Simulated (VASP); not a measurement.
# LuNiC₂: crystal structure

LuNiC₂ (space group Amm2, No. 38), a = 3.445 Å, b = 4.485 Å and c = 5.967 Å. Cell and atoms were relaxed with optB88-vdW in VASP.

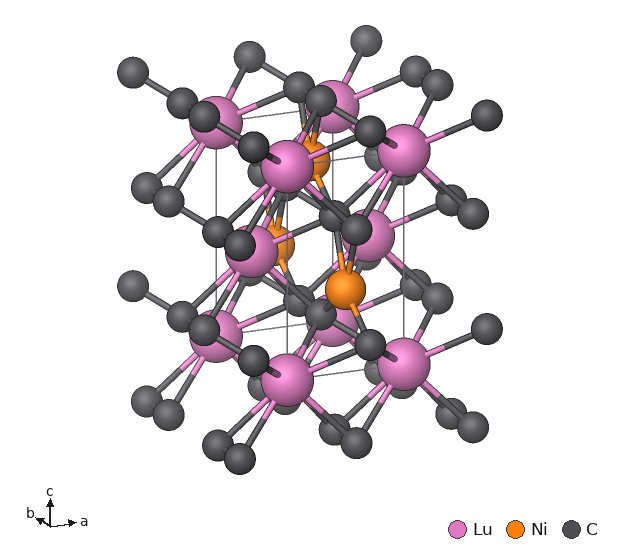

The frame is the conventional cell. Atoms beyond the cell are drawn where they complete the neighbours of those inside.

## Questions

1. How many C atoms surround each Lu, and how far away?
2. How many C atoms surround each Ni, and how far away?
3. And seen from C: to which atoms is it bound?

## Answers

1. Eight C, 2.58–2.61 Å away.
2. Four C, 1.92–1.98 Å away.
3. To one C, four Lu and two Ni.

Cost of the run (VASP, cell relaxation, optB88-vdW, spin-polarised, LuNiC2, 4 atoms, k-mesh 8×8×8, cutoff 560 eV): 7.2 min of wall time on 4 MPI ranks of AMD EPYC 7R13 (Zen 3), shared host.
